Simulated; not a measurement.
# As_F (0) in a 54-atom cell of LiF (Fm-3m)

How does the lattice of LiF (Fm-3m) respond to As_F at charge 0, and which states lie at the filling edge? The model is a cell of 54 host atoms with 1 F taken out and 1 As put in.

Calculated with an electronic-structure code; plane-wave PAW DFT, PBEsol; relaxation and single points of a defect supercell.

## Step 1: Set-up

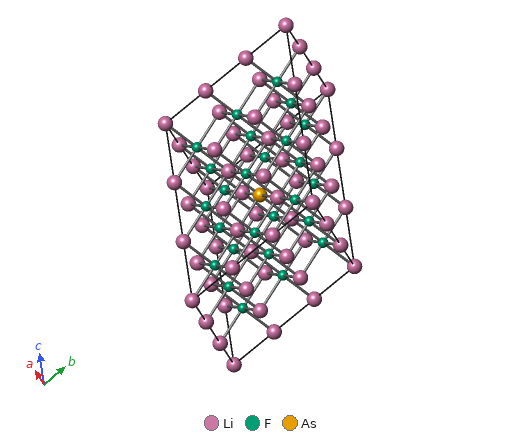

The cell as given, from a free direction (lithium pink, fluorine teal, arsenic orange). Bonds to atoms that aren't drawn are left out. Some periodic images of atoms are drawn too.

The cell holds 54 atoms: 27 Li, 26 F and 1 As. Its edges and angles: a = 8.499 Å, b = 8.499 Å, c = 8.499 Å, α = 60.0°, β = 60.0°, γ = 60.0°. It derives from LiF (space group Fm-3m). Nearest the centre at fractional (0.500, 0.500, 0.500): As28 at 0.00 Å, Li29 at 2.00 Å, Li35 at 2.00 Å, Li51 at 2.00 Å, Li47 at 2.00 Å, Li45 at 2.00 Å, Li33 at 2.00 Å, F12 at 2.83 Å.

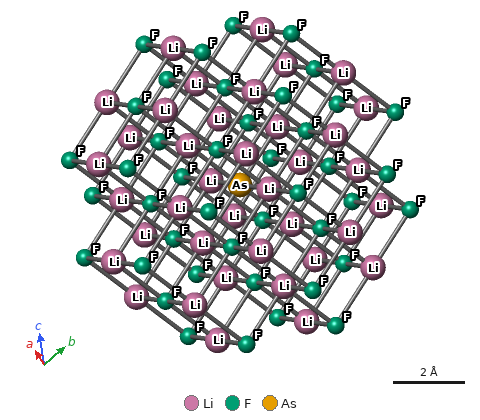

The atoms within 5 Å of the centre.

As a file:

```xyz
54
Lattice="0.0000 6.0099 6.0099 6.0099 0.0000 6.0099 6.0099 6.0099 0.0000" Properties=species:S:1:pos:R:3 pbc="T T T"
Li    0.0000    0.0000    0.0000
F     2.0033    2.0033    2.0033
Li    2.0033    2.0033    0.0000
F     4.0066    4.0066    2.0033
Li    4.0066    4.0066    0.0000
F     6.0099    6.0099    2.0033
Li    2.0033    0.0000    2.0033
F     4.0066    2.0033    4.0066
Li    4.0066    2.0033    2.0033
F     6.0099    4.0066    4.0066
Li    6.0099    4.0066    2.0033
F     8.0132    6.0099    4.0066
Li    4.0066    0.0000    4.0066
F     6.0099    2.0033    6.0099
Li    6.0099    2.0033    4.0066
F     8.0132    4.0066    6.0099
Li    8.0132    4.0066    4.0066
F    10.0165    6.0099    6.0099
Li    0.0000    2.0033    2.0033
F     2.0033    4.0066    4.0066
Li    2.0033    4.0066    2.0033
F     4.0066    6.0099    4.0066
Li    4.0066    6.0099    2.0033
F     6.0099    8.0132    4.0066
Li    2.0033    2.0033    4.0066
F     4.0066    4.0066    6.0099
Li    4.0066    4.0066    4.0066
As    6.0099    6.0099    6.0099
Li    6.0099    6.0099    4.0066
F     8.0132    8.0132    6.0099
Li    4.0066    2.0033    6.0099
F     6.0099    4.0066    8.0132
Li    6.0099    4.0066    6.0099
F     8.0132    6.0099    8.0132
Li    8.0132    6.0099    6.0099
F    10.0165    8.0132    8.0132
Li    0.0000    4.0066    4.0066
F     2.0033    6.0099    6.0099
Li    2.0033    6.0099    4.0066
F     4.0066    8.0132    6.0099
Li    4.0066    8.0132    4.0066
F     6.0099   10.0165    6.0099
Li    2.0033    4.0066    6.0099
F     4.0066    6.0099    8.0132
Li    4.0066    6.0099    6.0099
F     6.0099    8.0132    8.0132
Li    6.0099    8.0132    6.0099
F     8.0132   10.0165    8.0132
Li    4.0066    4.0066    8.0132
F     6.0099    6.0099   10.0165
Li    6.0099    6.0099    8.0132
F     8.0132    8.0132   10.0165
Li    8.0132    8.0132    8.0132
F    10.0165   10.0165   10.0165
```

The host's dielectric constants go in as inputs: 2.09 for the electrons alone, 9.46 with the ions, from a response run on this crystal (DFPT, PBEsol) at that run's own cell.

The cell's shortest repeat is 8.5 Å.

Spin is on, and the cell's moment is fixed at 2 μB.

## Step 2: Geometry, PBEsol

Random displacements of about 0.05 Å break the site symmetry at the start, so that the relaxation can reach a distorted minimum if there is one. Forces are taken at one point at (¼, ¼, ¼). The moment is locked at 2 μB to get this spin state; other moments, where tried, are runs of their own.

The input, q0_M2.relax/input.yaml:

```yaml
crystal:
  lattice:
    - [0.0, 2.00329385, 2.00329385]
    - [2.00329385, 0.0, 2.00329385]
    - [2.00329385, 2.00329385, 0.0]
  atoms:
    - { symbol: Li, position: [0.0, 0.0, 0.0] }
    - { symbol: F, position: [0.5, 0.5, 0.5] }
  supercell: [3, 3, 3]
  defects: [{ substitution: { at: 27, symbol: As } }]
basis:
  ecutwfc: 420
  xc_grid: 2
hamiltonian:
  xc: pbesol
  pseudopotentials: { kind: paw, paw: { folder: soft_1 }, xc_functional: pbe }
kpoints:
  mp_grid: { grid: [1, 1, 1], shift: [0.25, 0.25, 0.25] }
magnetization:
  spin_polarized: true
  initial_magnetization: 2
  spin_locking: { lock_magnetization: hard }
scf:
  occupations: { method: fixed }
  max_iter: 60
output:
  forces: true
  charged_corrections: { epsilon: 2.09, static_epsilon: 9.46 }
relax:
  f_tol: 0.02
  max_steps: 80
  random_displacement: { amplitude: 0.05, seed: 4798 }
checkpoint:
  write: "../q0_M2.relax.run"
  compress: false
  write_wavefunctions: true
  write_every: 100000
```

On the command line:

```bash
> dft run input.yaml --threads 4 --pin off --max-ram 7536MiB --backend cpu --events-out ev --progress --plain --runs-dir out
```

Numbers of over 12 decimals in the logs are rounded to 6 here.

Log:

```text
[... repeated set-up lines and file paths are left out, and long positions are rounded to six places ...]
Engine: dft, aarch64-unknown-linux-gnu
Pseudopotentials: kind: paw
Pseudopotential: Li, paw, valence charge 3, recommended cutoff 420 eV (normal), soft_1/Li.paw
Pseudopotential: F, paw, valence charge 7, recommended cutoff 420 eV (normal), soft_1/F.paw
Pseudopotential: As, paw, valence charge 15, recommended cutoff 420 eV (normal), soft_1/As.paw
Functional definition: PBEsol
  exchange = pbesol_x
  correlation = pbesol_c
Crystal: 54 atoms, lattice volume = 434.138 Å³
Basis set: ecut = 420 eV, 8441 PW (Γ), exchange–correlation on 120×120×120 points (8 copies of the dense FFT grid, shifted against one another)
Bands: 194, of which v1, the nominal top of the filled ones, is band 139 counted from 1 (138 counted from 0)
Symmetry: 1 space group operations
k-points: 1
Non-local potential: Li, projectors of the file, l = 0: 3, l = 1: 2, l = 2: 1
Non-local potential: F, projectors of the file, l = 0: 2, l = 1: 2, l = 2: 1
Non-local potential: As, projectors of the file, l = 0: 2, l = 1: 2, l = 2: 3, l = 3: 1
PAW form: soft (Blöchl's): semilocal exchange-correlation on the pseudo side does not see the compensation charge
PAW frozen core: F, regenerated for the run's functional, and the local potential with it (the file was generated under x = pbe(κ = 0.804, μ = 0.219515), c = pbe(β = 0.066725))
PAW frozen core: As, regenerated for the run's functional, and the local potential with it (the file was generated under x = pbe(κ = 0.804, μ = 0.219515), c = pbe(β = 0.066725))
PAW one-centre angular grid: Li, 110 points (default); XC on 64 Gauss nodes
PAW one-centre angular grid: F, 110 points (default); XC on 64 Gauss nodes
PAW one-centre angular grid: As, 590 points (default); XC on 64 Gauss nodes
Initial density: superposition of atomic densities (chi_scale 0.1, normalization cell, long waves kept (reshape's long-wave potential 0.93 eV rms))
Starting moments: Σ|m| = 2 μB on 54 of 54 sites
Initial wavefunctions: pseudopotential atomic-orbital guess
Functional: x = pbesol(κ = 0.804, μ = 0.123457), c = pbesol(β = 0.046)
SCF iter   1: F=—  HF=-31199.999849 eV  |F-HF|=—  |Δ(HF+E_count)|=         —  Δρ=6.32e-2 (↑4.72e-2 ↓6.32e-2)  dr2=1.02e2  dr2_m=9.45e-1  M=2.000 μB ∫|m|=2.049 μB  β_m=0.30  ethr=3.10e-3  ⟨swp⟩=6.0  Hψ=1336  notcnv=0  defer=102
preconditioner: auto → Resta (q_TF=auto, 2.533 Å⁻¹)  ε∞=3.0  [insulator: Δε(μ)=0.059 eV  Ē_g=18.553 eV  n_scr=112 (ndim 8)  ℏωp=26.1 eV  f_vac=0.000  ε∞_Penn≈3.0]
spin=Collinear: Resta preconditioning applied to the charge; magnetization (m = ρ↑ − ρ↓) channel mixes plain (no charge-response kernel on spin).
SCF iter   2: F=—  HF=-31181.292047 eV  |F-HF|=—  |Δ(HF+E_count)|=    1.87e1  Δρ=3.57e-2 (↑2.78e-2 ↓3.57e-2)  dr2=2.46e1  dr2_m=5.77e-1  M=2.000 μB ∫|m|=2.107 μB  β_m=0.39  ethr=3.10e-3  ⟨swp⟩=3.5  Hψ=648  notcnv=0  defer=104
SCF iter   3: F=—  HF=-31177.907283 eV  |F-HF|=—  |Δ(HF+E_count)|=    3.38e0  Δρ=2.14e-2 (↑1.76e-2 ↓2.14e-2)  dr2=4.33e0  dr2_m=2.85e-1  M=2.000 μB ∫|m|=2.127 μB  β_m=0.42  ethr=3.10e-3  ⟨swp⟩=2.5  Hψ=580  notcnv=0  defer=106
SCF iter   4: F=—  HF=-31177.551400 eV  |F-HF|=—  |Δ(HF+E_count)|=   3.56e-1  Δρ=1.08e-2 (↑8.18e-3 ↓1.08e-2)  dr2=1.03e0  dr2_m=9.34e-2  M=2.000 μB ∫|m|=2.107 μB  β_m=0.50  ethr=1.56e-3  ⟨swp⟩=2.0  Hψ=634  notcnv=0  defer=104
SCF iter   5: F=—  HF=-31177.593230 eV  |F-HF|=—  |Δ(HF+E_count)|=   4.18e-2  Δρ=4.29e-3 (↑3.01e-3 ↓4.29e-3)  dr2=1.25e-1  dr2_m=1.77e-2  M=2.000 μB ∫|m|=2.090 μB  β_m=0.55  ethr=3.70e-4  ⟨swp⟩=2.0  Hψ=634  notcnv=0  defer=104
SCF iter   6: F=—  HF=-31177.624445 eV  |F-HF|=—  |Δ(HF+E_count)|=   3.12e-2  Δρ=1.77e-3 (↑1.10e-3 ↓1.77e-3)  dr2=2.20e-2  dr2_m=3.33e-3  M=2.000 μB ∫|m|=2.083 μB  β_m=0.63  ethr=4.48e-5  ⟨swp⟩=2.0  Hψ=631  notcnv=0  defer=105
SCF iter   7: F=—  HF=-31177.629407 eV  |F-HF|=—  |Δ(HF+E_count)|=   4.96e-3  Δρ=4.94e-4 (↑3.92e-4 ↓4.94e-4)  dr2=2.49e-3  dr2_m=2.38e-4  M=2.000 μB ∫|m|=2.075 μB  β_m=0.69  ethr=7.91e-6  ⟨swp⟩=3.0  Hψ=460  notcnv=0  defer=106
SCF iter   8: F=—  HF=-31177.630062 eV  |F-HF|=—  |Δ(HF+E_count)|=   6.55e-4  Δρ=2.13e-4 (↑1.26e-4 ↓2.13e-4)  dr2=3.81e-4  dr2_m=3.74e-5  M=2.000 μB ∫|m|=2.072 μB  β_m=0.78  ethr=8.97e-7  ⟨swp⟩=2.5  Hψ=517  notcnv=0  defer=106
SCF iter   9: F=—  HF=-31177.630104 eV  |F-HF|=—  |Δ(HF+E_count)|=   4.24e-5  Δρ=1.20e-4 (↑7.65e-5 ↓1.20e-4)  dr2=1.06e-4  dr2_m=9.39e-6  M=2.000 μB ∫|m|=2.071 μB  β_m=0.76  ethr=1.37e-7  ⟨swp⟩=2.0  Hψ=516  notcnv=0  defer=106
SCF iter  10: F=—  HF=-31177.630095 eV  |F-HF|=—  |Δ(HF+E_count)|=   8.79e-6  Δρ=7.06e-5 (↑1.73e-5 ↓7.06e-5)  dr2=2.71e-5  dr2_m=5.18e-6  M=2.000 μB ∫|m|=2.071 μB  β_m=0.74  ethr=3.80e-8  ⟨swp⟩=2.0  Hψ=511  notcnv=0  defer=106
SCF iter  11: F=—  HF=-31177.630096 eV  |F-HF|=—  |Δ(HF+E_count)|=   1.14e-6  Δρ=5.17e-5 (↑7.87e-6 ↓5.17e-5)  dr2=1.38e-5  dr2_m=2.77e-6  M=2.000 μB ∫|m|=2.071 μB  β_m=0.87  ethr=3.60e-9  ⟨swp⟩=3.5  Hψ=928  notcnv=0
SCF iter  12: F=-31177.630097 eV  HF=-31177.630098 eV  |F-HF|=1.38e-6  |Δ(HF+E_count)|=   1.65e-6  Δρ=1.37e-5 (↑1.33e-5 ↓1.37e-5)  dr2=1.72e-6  dr2_m=4.40e-8  M=2.000 μB ∫|m|=2.071 μB  ethr=3.60e-9  ⟨swp⟩=3.5  Hψ=955  notcnv=0
SCF 1 converged in 12 iterations: F = -31177.630097 eV  dr2 = 1.72e-6
  greatest PAW one-centre occupation: 1.000 electrons in one spin orbital (limit 2), on the Li atom at site 34 (counted from 0), in its partial waves of l = 0
relax step   1: F+E_penalty+E_count = -31177.63009652 eV  Δ(F+E_penalty+E_count) = +0.000e0 eV  max|allowed force component| = 3.909e0 eV/Å  Δτ_max = 0.0000 Å  (12 SCF iters, dr2 threshold 1.00e-5 eV, accepted)
[... the SCF cycles and remarks between the steps are left out from here to the last step ...]
relax step   2: F+E_penalty+E_count = -31179.67841489 eV  Δ(F+E_penalty+E_count) = -2.048e0 eV  max|allowed force component| = 2.205e0 eV/Å  Δτ_max = 0.1237 Å  (7 SCF iters, dr2 threshold 1.00e-4 eV, accepted)
relax step   3: F+E_penalty+E_count = -31180.81527394 eV  Δ(F+E_penalty+E_count) = -1.137e0 eV  max|allowed force component| = 5.303e-1 eV/Å  Δτ_max = 0.2000 Å  (6 SCF iters, dr2 threshold 1.00e-4 eV, accepted)
relax step   4: F+E_penalty+E_count = -31180.85697061 eV  Δ(F+E_penalty+E_count) = -4.170e-2 eV  max|allowed force component| = 1.936e-1 eV/Å  Δτ_max = 0.1584 Å  (7 SCF iters, dr2 threshold 1.76e-5 eV, accepted)
relax step   5: F+E_penalty+E_count = -31180.83327523 eV  Δ(F+E_penalty+E_count) = +2.370e-2 eV  max|allowed force component| = 3.070e-1 eV/Å  Δτ_max = 0.2000 Å  (7 SCF iters, dr2 threshold 2.34e-6 eV, rejected (line search))
relax step   6: F+E_penalty+E_count = -31180.92450114 eV  Δ(F+E_penalty+E_count) = -6.753e-2 eV  max|allowed force component| = 4.553e-2 eV/Å  Δτ_max = 0.0930 Å  (8 SCF iters, accepted)
relax step   7: F+E_penalty+E_count = -31180.92564835 eV  Δ(F+E_penalty+E_count) = -1.147e-3 eV  max|allowed force component| = 2.163e-2 eV/Å  Δτ_max = 0.0068 Å  (6 SCF iters, accepted)
SCF iter   1: F=—  HF=-31180.925975 eV  |F-HF|=—  |Δ(HF+E_count)|=         —  Δρ=9.00e-4 (↑7.60e-4 ↓9.00e-4)  dr2=6.23e-3  dr2_m=8.82e-5  M=2.000 μB ∫|m|=2.070 μB  β_m=0.30  ethr=5.10e-6  ⟨swp⟩=5.0  Hψ=732  notcnv=0  defer=106
SCF iter   2: F=—  HF=-31180.925427 eV  |F-HF|=—  |Δ(HF+E_count)|=   5.47e-4  Δρ=6.05e-4 (↑4.80e-4 ↓6.05e-4)  dr2=2.48e-3  dr2_m=4.82e-5  M=2.000 μB ∫|m|=2.070 μB  β_m=0.54  ethr=2.24e-6  ⟨swp⟩=2.0  Hψ=630  notcnv=0  defer=106
SCF iter   3: F=—  HF=-31180.925523 eV  |F-HF|=—  |Δ(HF+E_count)|=   9.63e-5  Δρ=9.49e-5 (↑8.36e-5 ↓9.49e-5)  dr2=7.80e-5  dr2_m=6.46e-6  M=2.000 μB ∫|m|=2.070 μB  β_m=0.77  ethr=8.92e-7  ⟨swp⟩=2.0  Hψ=521  notcnv=0  defer=106
SCF iter   4: F=—  HF=-31180.926154 eV  |F-HF|=—  |Δ(HF+E_count)|=   6.30e-4  Δρ=3.73e-5 (↑3.73e-5 ↓3.59e-5)  dr2=1.21e-5  dr2_m=7.00e-8  M=2.000 μB ∫|m|=2.070 μB  β_m=0.71  ethr=2.81e-8  ⟨swp⟩=2.5  Hψ=544  notcnv=0  defer=95
SCF iter   5: F=—  HF=-31180.926151 eV  |F-HF|=—  |Δ(HF+E_count)|=   2.81e-6  Δρ=1.06e-5 (↑1.04e-5 ↓1.06e-5)  dr2=1.11e-6  dr2_m=4.93e-9  M=2.000 μB ∫|m|=2.070 μB  β_m=0.68  ethr=4.35e-9  ⟨swp⟩=2.0  Hψ=507  notcnv=0  defer=95
SCF iter   6: F=-31180.926151 eV  HF=-31180.926151 eV  |F-HF|=2.57e-8  |Δ(HF+E_count)|=   1.26e-7  Δρ=2.20e-6 (↑2.19e-6 ↓2.20e-6)  dr2=6.99e-8  dr2_m=1.12e-9  M=2.000 μB ∫|m|=2.070 μB  ethr=3.60e-11  ⟨swp⟩=2.0  Hψ=1190  notcnv=0
SCF 8 converged in 6 iterations: F = -31180.926151 eV  dr2 = 6.99e-8
relax step   8: F+E_penalty+E_count = -31180.92615066 eV  Δ(F+E_penalty+E_count) = -5.023e-4 eV  max|allowed force component| = 1.206e-2 eV/Å  Δτ_max = 0.0156 Å  (6 SCF iters, accepted)
NSCF: frozen V_eff on 1 k-points
the band table was solved once a step of the walk had ended and its energy, with any forces and stress, was formed, with the checks that follow a solve (1831 applications of the Hamiltonian). They found nothing against the state; [...]
SCF converged after 6 iterations
Stability checked in part: among states of this total moment the steps that led to this state did not find it unstable. No probe was made; neither looks for a lower state of another moment (fixed_total_moment; see scf.lower_state_search)
Magnetization: 2.0000 μB (140.0000 up, 138.0000 down)
Absolute magnetization: 2.0632 μB (∫|ρ↑−ρ↓|, with the PAW one-centre terms)
Spin contamination: 0.0033 ħ² per cell (⟨S²⟩ above its minimum at these occupations)
Per-site moments (μB) at R_I (Å): [(5.01823169467902e-6, 0.802830), (-0.000203753, 0.820413), (0.000157837, 0.804472), [... 51 left out ...]
Free energy (F): -31180.926151 eV
Harris-Foulkes:  -31180.926151 eV  (|F-HF|=2.57e-8)
Internal energy: -31180.926151 eV  (E = F + TS)
E sigma→0 (E₀):  -31180.926151 eV
Fermi energy:    6.170423 (↑ 5.631996, ↓ 6.170423) eV
--- Per-component energies (eV) ---
  E_band       = -3268.259324
  E_kinetic    = 5742.236318
  E_local      = -18674.326060  (includes V_loc(G=0)·N_el)
  E_nonlocal   = 1363.831151
  E_hartree    = 6865.510428
  E_xc         = -2317.098301
  E_vxc        = -2976.999475  (∫ρ·V_xc dr)
  E_paw        = -7738.257222  (= ΣΔE_a)
  E_vpaw       = -2454.049882  (= ΣTr[D̂ρ^β])
  E_aug_tail   = 0.025651  (compensation charges beyond the density's cutoff)
  E_ewald      = -16424.918055
  E_core_change = 2.069939  (= ΣΔE_core)
  E_smearing   = -0.000000  (= −TS)
  E_closure    = 0.000000  (closes the sum)
  Σ components = -31180.926151   (vs F -31180.926151, Δ=0.00e0)
--- Forces (eV/Å), atoms counted from 1 ---
  atom   1  Li     0.00038982     0.00085525     0.00149253
  atom   2  F     -0.00281803     0.00022931    -0.00006612
  [... 7 atoms left out ...]
  atom  10  F      0.00020827     0.00208048     0.00060534
  [... 13 atoms left out ...]
  atom  24  F     -0.00112933     0.00665863    -0.00563440
  [... 3 atoms left out ...]
  atom  28  As     0.00212100    -0.00291119    -0.00309847
  atom  29  Li    -0.00213223    -0.00193500     0.00170728
  [... 2 atoms left out ...]
  atom  32  F     -0.00076224    -0.00597702     0.00396256
  atom  33  Li    -0.00017255     0.00770935     0.00299160
  [... 1 atom left out ...]
  atom  35  Li    -0.00539966     0.00323380     0.00334685
  [... 9 atoms left out ...]
  atom  45  Li     0.00578084    -0.00041321     0.00392789
  [... 1 atom left out ...]
  atom  47  Li    -0.00061156    -0.00800392     0.00026122
  [... 3 atoms left out ...]
  atom  51  Li     0.00191829     0.00532078    -0.00578240
  [... 3 atoms left out ...]
  max |Σ_I F_I| component: 1.13e-4 eV/Å
--- Band table (eV) ---
  k-point 0 ↑: bands = ["-38.7458", "-38.7198", "-38.7147", "-38.7017", [... 186 left out ...] "18.8104", "19.0629", "19.0665", "19.1471"]
  k-point 0 ↓: bands = ["-38.7412", "-38.7172", "-38.7136", "-38.6975", [... 186 left out ...] "18.8181", "19.1324", "19.1364", "19.2141"]
--- Relaxed structure (8 steps of the walk, 7 accepted, 0 SCFs on fresh bases) ---
  F+E_penalty+E_count = -31180.92615066 eV   max|allowed force component| = 1.206e-2 eV/Å
  atoms:
    - { symbol: Li, position: [0.000643, -0.000384, 0.000525] }
    - { symbol: F, position: [0.166342, 0.165563, 0.166601] }
    [... 7 atoms left out ...]
    - { symbol: F, position: [0.152982, 0.498802, 0.499720] }
    [... 13 atoms left out ...]
    - { symbol: F, position: [0.500364, 0.160188, 0.840206] }
    [... 3 atoms left out ...]
    - { symbol: As, position: [0.500687, 0.499606, 0.500598] }
    - { symbol: Li, position: [0.310467, 0.309802, 0.674723] }
    [... 2 atoms left out ...]
    - { symbol: F, position: [0.500812, 0.839278, 0.161085] }
    - { symbol: Li, position: [0.310015, 0.672653, 0.311234] }
    [... 1 atom left out ...]
    - { symbol: Li, position: [0.326206, 0.689743, 0.690501] }
    [... 9 atoms left out ...]
    - { symbol: Li, position: [0.674013, 0.308992, 0.311274] }
    [... 1 atom left out ...]
    - { symbol: Li, position: [0.690238, 0.326138, 0.690952] }
    [... 3 atoms left out ...]
    - { symbol: Li, position: [0.690178, 0.690098, 0.325504] }
    [... 3 atoms left out ...]
```

Wall time 51 s (4 threads of Arm Neoverse V2, shared host); peak memory 1.3 GiB.

Relaxation path:

```csv
step,energy less that of the first step (eV),largest force component (eV/Å)
1,0.0000,3.9089
2,-2.0483,2.2050
3,-3.1852,0.5303
4,-3.2269,0.1936
5,-3.2032,0.3070
6,-3.2944,0.0455
7,-3.2956,0.0216
8,-3.2961,0.0121
```

Relaxation step 5 was tried and not accepted.

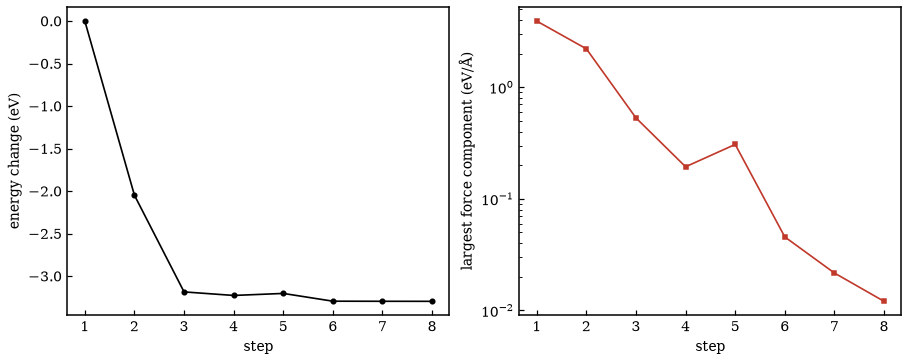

Energy and largest force along the relaxation.

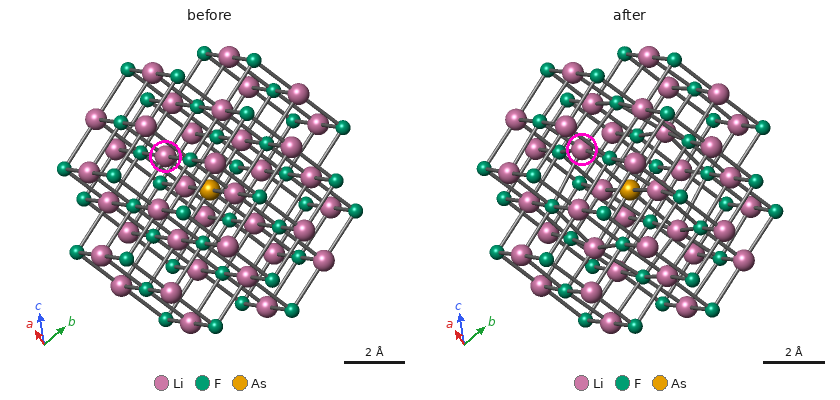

Before and after: the atoms that start within 5 Å of the centre. Li47, which moves most, is ringed if it is among them.

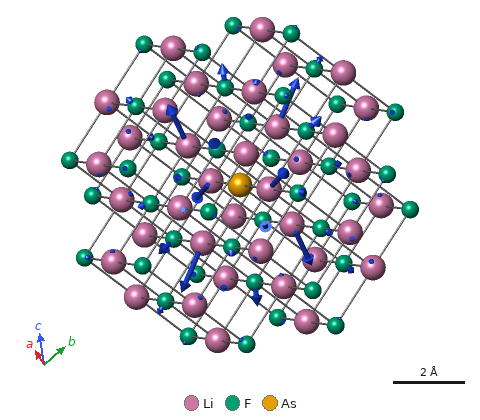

Displacements in the relaxation from the typed sites near the centre, exaggerated, the mean shift taken out; the longest in the cell stands for 0.31 Å.

The atoms that moved most (Å, from the sites as typed, ahead of the random displacement, the mean shift of all atoms taken out):

```csv
atom,dx,dy,dz,length
Li47,0.101,0.281,0.098,0.314
Li33,-0.099,-0.279,-0.105,0.314
Li45,-0.281,-0.095,-0.103,0.313
Li35,0.280,0.094,0.095,0.311
Li29,-0.095,-0.096,-0.279,0.310
Li51,0.092,0.088,0.282,0.309
F10,-0.011,-0.090,-0.090,0.128
F34,0.090,0.010,0.090,0.128
```

The largest force component ends at 0.0121 eV/Å, within the tolerance of 0.02 eV/Å. The energy fell by 3.30 eV, counted from the randomly displaced start.

Neighbours of As28 at the end:

```csv
atom,distance (Å)
Li51,2.287
Li47,2.287
Li45,2.288
Li35,2.288
Li29,2.288
Li33,2.289
F24,2.886
F44,2.886
F40,2.886
F16,2.886
F12,2.886
F32,2.886
```

(Part 1 of 2 ends here.)

[Logs are printed without paths, hosts, clocks, repeated set-up lines and the standing remarks that a program may print on its own settings, such as how far it seeks lower states.]

[Hosts, paths, dates, database ids (printed as entryN), source tags and the programs' standing remarks are cut or masked in the printed files.]

[A defect's name tells the site on which it was built; relaxed atoms can leave that site.]

[For some hosts the program warned that the k-mesh of the response run may be too coarse for force constants and the static dielectric constant; such warnings are not shown here.]
